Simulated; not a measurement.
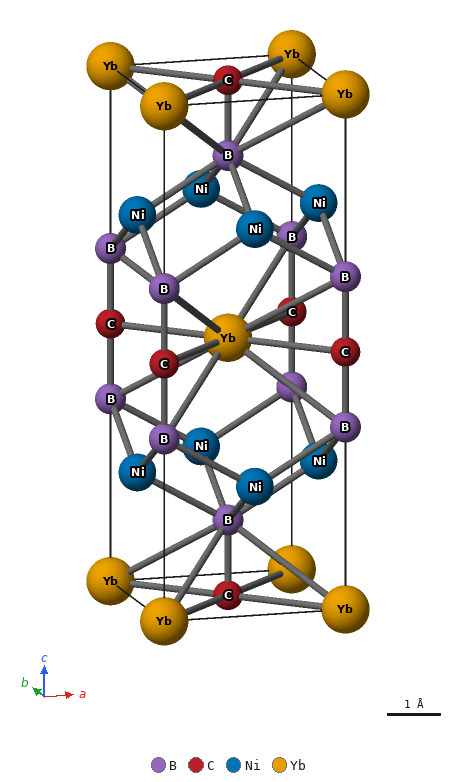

The input geometry (ball-and-stick view of the cell 2 times as large as that of the calculation, set on its symmetry axes, seen slightly off an axis). An atom can appear more than once, as a periodic image.

Geometry relaxation of YbNi$_{2}$B$_{2}$C (part 1 of 3)

System: YbNi$_{2}$B$_{2}$C (I4/mmm, 6 atoms in the cell).
Method: DFT r2SCAN, scalar-relativistic, plane waves, PAW, no spin polarisation.

The structure derives from a Materials Project entry.

**The input**
```yaml
crystal:
  lattice:
    - [-1.79864998, 1.79864998, 5.02586446]
    - [1.79864998, -1.79864998, 5.02586446]
    - [1.79864998, 1.79864998, -5.02586446]
  atoms:
    - { symbol: B, position: [0.353978, 0.353978, 0.0] }
    - { symbol: B, position: [0.646022, 0.646022, 0.0] }
    - { symbol: C, position: [0.5, 0.5, 0.0] }
    - { symbol: Ni, position: [0.75, 0.25, 0.5] }
    - { symbol: Ni, position: [0.25, 0.75, 0.5] }
    - { symbol: Yb, position: [0.0, 0.0, 0.0] }
basis:
  ecutwfc: 500
kpoints:
  mp_grid: { grid: [12, 12, 12] }
hamiltonian:
  xc: r2scan
scf:
  occupations: { method: gaussian, width: 0.05 }
output:
  forces: true
  stress: true
  eigenvalues: true
relax:
  adjacent_minimum: "off"
  f_tol: 0.005
  max_steps: 80
  cell: { stress_tol: 0.05 }
```

Run on 8 threads of Arm Neoverse V2, 24 GiB of memory available, shared host.

Launched with:
```bash
dft run input.yaml --threads 8 --pin off --max-ram 14336MiB --backend cpu --events-out ev --progress --plain --runs-dir out
```

**The program's output**
```
basis.fft_grid_basis auto: the FFT boxes are laid along the combinations [[1, 0, 1], [0, 1, 1], [0, 0, 1]] of the cell's own vectors, 3.597, 3.597 and 5.633 Å long. The dense box has 27×27×45 points. Along the cell's own vectors, as sized, it would have 45×45×45, 2.78 times as many. Of the 16 symmetry operations that the crystal satisfies within crystal.symmetry.tolerance (time reversal apart; of a slab, those that keep its plane) the dense box along the cell's own vectors carries 16, and the one as laid loses 12 of those. basis.fft_grid_basis: typed keeps the cell's own vectors: state it where this run's energies or levels are differenced outside the engine with another run's, or held beside a run that keeps those vectors.
Engine: dft, aarch64-unknown-linux-gnu
Pseudopotentials: kind: paw
Pseudopotential: B, paw, valence charge 3, recommended cutoff 500 eV (meta_gga), B.paw
Pseudopotential: C, paw, valence charge 4, recommended cutoff 500 eV (meta_gga), C.paw
Pseudopotential: Ni, paw, valence charge 18, recommended cutoff 500 eV (meta_gga), Ni.paw
Pseudopotential: Yb, paw, valence charge 24, recommended cutoff 500 eV (meta_gga), Yb.paw
Functional definition: r2SCAN
  parameter k0 = 0.174
  parameter k1 = 0.065
  parameter a1 = 4.9479
  exchange = r2scan_x(k0 = k0, k1 = k1, a1 = a1)
  correlation = r2scan_c
Crystal: 6 atoms, lattice volume = 65.038 Å³
Basis set: ecut = 500 eV, 1663 PW (Γ), FFT grids on a1+a3, a2+a3, a3, exchange–correlation on 108×108×180 points (64 copies of the dense FFT grid, shifted against one another)
Bands: 42, of which v1, the nominal top of the filled ones, is band 35 counted from 1 (34 counted from 0)
Symmetry: 16 space group operations
Space group: I4/mmm (ITA 139), of the structure as read, at distance tolerance 4.0e-5 Å
k-points: 163 of 1728
Non-local potential: B, projectors of the file, l = 0: 2, l = 1: 2, l = 2: 1
Non-local potential: C, projectors of the file, l = 0: 2, l = 1: 2, l = 2: 1
Non-local potential: Ni, projectors of the file, l = 0: 3, l = 1: 2, l = 2: 3, l = 3: 1
Non-local potential: Yb, projectors of the file, l = 0: 3, l = 1: 2, l = 2: 2, l = 3: 3
PAW form: soft (Blöchl's): semilocal exchange-correlation on the pseudo side does not see the compensation charge
PAW frozen core: B, regenerated for the run's functional (the file was generated under x = pbe(κ = 0.804, μ = 0.2195149727645171), c = pbe(β = 0.06672455060314922))
PAW frozen core: C, regenerated for the run's functional (the file was generated under x = pbe(κ = 0.804, μ = 0.2195149727645171), c = pbe(β = 0.06672455060314922))
PAW frozen core: Ni, regenerated for the run's functional (the file was generated under x = pbe(κ = 0.804, μ = 0.2195149727645171), c = pbe(β = 0.06672455060314922))
PAW frozen core: Yb, regenerated for the run's functional (the file was generated under x = pbe(κ = 0.804, μ = 0.2195149727645171), c = pbe(β = 0.06672455060314922))
PAW one-centre angular grid: B, 302 points (default); XC on 160 Gauss nodes
PAW one-centre angular grid: C, 302 points (default); XC on 239 of its mesh's 2573 points in the sphere
PAW one-centre angular grid: Ni, 590 points (default); XC on 160 Gauss nodes
PAW one-centre angular grid: Yb, 2702 points (default); XC on 160 Gauss nodes
Initial density: superposition of atomic densities (neutral atoms: chi_scale 0, normalization atom), corrected by the library's trained network
Initial wavefunctions: pseudopotential atomic-orbital guess
Functional: x = r2scan, c = r2scan; τ floored in thin density (d = 2e-4 eV/Å³)
SCF iter   1: F=—  HF=-26064.161085 eV  |F-HF|=—  |Δ(HF+E_count)|=         —  Δρ=4.56e-2  dr2=1.26e0  dr2_τ=4.29e-1  ethr=1.77e-3  ⟨swp⟩=5.7  Hψ=30957  notcnv=0  defer=4
preconditioner: auto → Kerker (q_TF=auto, 2.762 Å⁻¹)  [metal: Δε(μ)=0.007 eV  Ē_g=9.630 eV  σ=0.050 eV  W_gap=0.07  n_scr=24 (ndim 8)  ℏωp=33.2 eV  f_vac=0.000  D(μ)=1.56/eV (n_scr^D=10)]
SCF iter   2: F=—  HF=-26068.725660 eV  |F-HF|=—  |Δ(HF+E_count)|=    4.56e0  Δρ=4.83e-1  dr2=1.56e2  dr2_τ=1.63e-1  ethr=1.77e-3  ⟨swp⟩=5.2  Hψ=16704  notcnv=0  defer=356  recentre
SCF iter   3: F=—  HF=-26064.288697 eV  |F-HF|=—  |Δ(HF+E_count)|=    4.44e0  Δρ=4.01e-2  dr2=1.03e0  dr2_τ=1.58e-2  ethr=1.77e-3  ⟨swp⟩=4.0  Hψ=17146  notcnv=0  defer=191
SCF iter   4: F=—  HF=-26064.215050 eV  |F-HF|=—  |Δ(HF+E_count)|=   7.36e-2  Δρ=2.81e-2  dr2=5.22e-1  dr2_τ=1.12e-3  ethr=1.47e-3  ⟨swp⟩=2.0  Hψ=9811  notcnv=0  defer=211
SCF iter   5: F=—  HF=-26064.171898 eV  |F-HF|=—  |Δ(HF+E_count)|=   4.32e-2  Δρ=1.01e-2  dr2=7.35e-2  dr2_τ=3.93e-4  ethr=7.46e-4  ⟨swp⟩=2.6  Hψ=12476  notcnv=0  defer=358
SCF iter   6: F=—  HF=-26064.183949 eV  |F-HF|=—  |Δ(HF+E_count)|=   1.21e-2  Δρ=2.83e-2  dr2=5.18e-1  dr2_τ=7.25e-4  ethr=1.05e-4  ⟨swp⟩=3.0  Hψ=11165  notcnv=0  defer=359  recentre
SCF iter   7: F=—  HF=-26064.168081 eV  |F-HF|=—  |Δ(HF+E_count)|=   1.59e-2  Δρ=5.52e-3  dr2=1.45e-2  dr2_τ=1.64e-4  ethr=1.05e-4  ⟨swp⟩=2.5  Hψ=9474  notcnv=0  defer=342
SCF iter   8: F=—  HF=-26064.171107 eV  |F-HF|=—  |Δ(HF+E_count)|=   3.03e-3  Δρ=1.26e-2  dr2=9.94e-2  dr2_τ=1.49e-4  ethr=2.07e-5  ⟨swp⟩=2.4  Hψ=9605  notcnv=0  defer=342  recentre
SCF iter   9: F=—  HF=-26064.168498 eV  |F-HF|=—  |Δ(HF+E_count)|=   2.61e-3  Δρ=3.59e-3  dr2=7.01e-3  dr2_τ=4.03e-5  ethr=2.07e-5  ⟨swp⟩=2.0  Hψ=8293  notcnv=0  defer=342
SCF iter  10: F=—  HF=-26064.168226 eV  |F-HF|=—  |Δ(HF+E_count)|=   2.71e-4  Δρ=9.72e-4  dr2=4.86e-4  dr2_τ=8.85e-6  ethr=1.00e-5  ⟨swp⟩=1.4  Hψ=6590  notcnv=0  defer=342
SCF iter  11: F=—  HF=-26064.168147 eV  |F-HF|=—  |Δ(HF+E_count)|=   7.90e-5  Δρ=2.43e-4  dr2=4.03e-5  dr2_τ=7.27e-7  ethr=6.94e-7  ⟨swp⟩=2.0  Hψ=11793  notcnv=0  defer=342
SCF iter  12: F=—  HF=-26064.168167 eV  |F-HF|=—  |Δ(HF+E_count)|=   1.93e-5  Δρ=8.21e-4  dr2=4.75e-4  dr2_τ=4.64e-7  ethr=5.76e-8  ⟨swp⟩=2.0  Hψ=11276  notcnv=0  defer=342
SCF iter  13: F=—  HF=-26064.168156 eV  |F-HF|=—  |Δ(HF+E_count)|=   1.06e-5  Δρ=4.49e-4  dr2=1.49e-4  dr2_τ=1.72e-7  ethr=5.76e-8  ⟨swp⟩=2.0  Hψ=8192  notcnv=0  defer=342
SCF iter  14: F=—  HF=-26064.168148 eV  |F-HF|=—  |Δ(HF+E_count)|=   7.58e-6  Δρ=6.64e-5  dr2=3.00e-6  dr2_τ=1.95e-8  ethr=5.76e-8  ⟨swp⟩=2.0  Hψ=8352  notcnv=0  defer=342
SCF iter  15: F=—  HF=-26064.168148 eV  |F-HF|=—  |Δ(HF+E_count)|=   9.22e-8  Δρ=2.94e-5  dr2=3.56e-7  dr2_τ=4.08e-9  ethr=4.28e-9  ⟨swp⟩=2.0  Hψ=11259  notcnv=0  defer=342
SCF iter  16: F=—  HF=-26064.168148 eV  |F-HF|=—  |Δ(HF+E_count)|=   8.09e-8  Δρ=3.96e-5  dr2=8.89e-7  dr2_τ=2.03e-9  ethr=5.09e-10  ⟨swp⟩=1.4  Hψ=7166  notcnv=0  defer=342  recentre
SCF iter  17: F=-26064.168148 eV  HF=-26064.168148 eV  |F-HF|=7.84e-8  |Δ(HF+E_count)|=   4.33e-8  Δρ=9.39e-6  dr2=7.07e-8  dr2_τ=2.61e-10  ethr=1.43e-10  ⟨swp⟩=10.9  Hψ=38972  notcnv=0
SCF 1 converged in 17 iterations: F = -26064.168148 eV  dr2 = 7.07e-8
  greatest PAW one-centre occupation: 1.001 electrons in one spin orbital (limit 2), on the Ni atom at site 4 (counted from 0), in its partial waves of l = 1
relax step   1: F+E_penalty+E_count = -26064.16814829 eV  Δ(F+E_penalty+E_count) = +0.000e0 eV  max|allowed force component| = 3.090e-1 eV/Å  Δτ_max = 0.0000 Å  P = -3.870 GPa  Ω = 65.038 Å³  (17 SCF iters, dr2 threshold 1.00e-7 eV, accepted)
Crystal: 6 atoms, lattice volume = 63.872 Å³
Basis set: ecut = 500 eV, 1623 PW (Γ), FFT grids on a1+a3, a2+a3, a3, exchange–correlation on 108×108×180 points (64 copies of the dense FFT grid, shifted against one another)
Initial density: handed on by an earlier stage of this run
Initial wavefunctions: those handed on with the density
iter 1 solved again at ethr=2.88e-4 eV; its pass at ethr=3.10e-3 eV (dr2=2.02e-1 eV) is discarded
SCF iter   1: F=—  HF=-26064.213263 eV  |F-HF|=—  |Δ(HF+E_count)|=         —  Δρ=1.88e-2  dr2=2.06e-1  dr2_τ=2.74e-2  ethr=2.88e-4  ⟨swp⟩=2.4  Hψ=40875  notcnv=0
preconditioner: auto → Kerker (q_TF=auto, 2.770 Å⁻¹)  [metal: Δε(μ)=0.005 eV  Ē_g=9.477 eV  σ=0.050 eV  W_gap=0.06  n_scr=24 (ndim 8)  ℏωp=33.5 eV  f_vac=0.000  D(μ)=2.79/eV (n_scr^D=32)]
SCF iter   2: F=—  HF=-26064.470316 eV  |F-HF|=—  |Δ(HF+E_count)|=   2.57e-1  Δρ=5.08e-2  dr2=1.62e0  dr2_τ=4.68e-3  ethr=2.88e-4  ⟨swp⟩=4.1  Hψ=15207  notcnv=0  defer=1  recentre
SCF iter   3: F=—  HF=-26064.234211 eV  |F-HF|=—  |Δ(HF+E_count)|=   2.36e-1  Δρ=5.13e-3  dr2=1.74e-2  dr2_τ=2.83e-4  ethr=2.88e-4  ⟨swp⟩=3.1  Hψ=14339  notcnv=0  defer=375
SCF iter   4: F=—  HF=-26064.232333 eV  |F-HF|=—  |Δ(HF+E_count)|=   1.88e-3  Δρ=2.55e-3  dr2=6.14e-3  dr2_τ=5.22e-5  ethr=2.48e-5  ⟨swp⟩=1.7  Hψ=8451  notcnv=0  defer=351
SCF iter   5: F=—  HF=-26064.231813 eV  |F-HF|=—  |Δ(HF+E_count)|=   5.20e-4  Δρ=2.88e-3  dr2=4.62e-3  dr2_τ=1.86e-5  ethr=8.77e-6  ⟨swp⟩=2.1  Hψ=10952  notcnv=0  defer=351
SCF iter   6: F=—  HF=-26064.231893 eV  |F-HF|=—  |Δ(HF+E_count)|=   7.95e-5  Δρ=2.89e-3  dr2=5.77e-3  dr2_τ=6.72e-6  ethr=6.60e-6  ⟨swp⟩=2.0  Hψ=9339  notcnv=0  defer=351
SCF iter   7: F=—  HF=-26064.231825 eV  |F-HF|=—  |Δ(HF+E_count)|=   6.74e-5  Δρ=2.34e-3  dr2=3.94e-3  dr2_τ=1.22e-5  ethr=6.60e-6  ⟨swp⟩=1.1  Hψ=6521  notcnv=0  defer=351
SCF iter   8: F=—  HF=-26064.231702 eV  |F-HF|=—  |Δ(HF+E_count)|=   1.24e-4  Δρ=1.47e-3  dr2=1.63e-3  dr2_τ=2.74e-6  ethr=5.63e-6  ⟨swp⟩=1.1  Hψ=6518  notcnv=0  defer=351
SCF iter   9: F=—  HF=-26064.231632 eV  |F-HF|=—  |Δ(HF+E_count)|=   7.03e-5  Δρ=5.91e-4  dr2=2.83e-4  dr2_τ=3.13e-7  ethr=2.33e-6  ⟨swp⟩=1.1  Hψ=6515  notcnv=0  defer=351
SCF iter  10: F=—  HF=-26064.231621 eV  |F-HF|=—  |Δ(HF+E_count)|=   1.08e-5  Δρ=9.61e-5  dr2=4.80e-6  dr2_τ=3.31e-8  ethr=4.04e-7  ⟨swp⟩=1.1  Hψ=6506  notcnv=0  defer=351
SCF iter  11: F=—  HF=-26064.231621 eV  |F-HF|=—  |Δ(HF+E_count)|=   4.25e-7  Δρ=2.79e-5  dr2=9.92e-7  dr2_τ=1.85e-8  ethr=6.86e-9  ⟨swp⟩=2.0  Hψ=12055  notcnv=0  defer=351
SCF iter  12: F=—  HF=-26064.231621 eV  |F-HF|=—  |Δ(HF+E_count)|=   6.36e-8  Δρ=4.41e-5  dr2=9.20e-7  dr2_τ=7.71e-9  ethr=8.57e-10  ⟨swp⟩=11.5  Hψ=39068  notcnv=0
SCF iter  13: F=-26064.231621 eV  HF=-26064.231621 eV  |F-HF|=5.08e-7  |Δ(HF+E_count)|=   5.57e-8  Δρ=3.35e-5  dr2=4.74e-7  dr2_τ=3.75e-9  ethr=8.57e-10  ⟨swp⟩=4.9  Hψ=34215  notcnv=0
SCF 2 converged in 13 iterations: F = -26064.231621 eV  dr2 = 4.74e-7
relax step   2: F+E_penalty+E_count = -26064.23162088 eV  Δ(F+E_penalty+E_count) = -6.347e-2 eV  max|allowed force component| = 1.616e-1 eV/Å  Δτ_max = 0.0125 Å  P = -1.268 GPa  Ω = 63.872 Å³  energy of the carried Pulay correction = +6.593e-4 eV  (13 SCF iters, dr2 threshold 6.00e-7 eV, accepted)
Crystal: 6 atoms, lattice volume = 63.046 Å³
Basis set: ecut = 500 eV, 1615 PW (Γ), FFT grids on a1+a3, a2+a3, a3, exchange–correlation on 108×108×180 points (64 copies of the dense FFT grid, shifted against one another)
iter 1 solved again at ethr=2.48e-4 eV; its pass at ethr=3.10e-3 eV (dr2=1.74e-1 eV) is discarded
```

Run time: the r2SCAN cell relaxation behind this (6 atoms in its input) took 70 s of wall time on 8 threads of Arm Neoverse V2. The machine was shared, so the time is rough. The program was a development build.
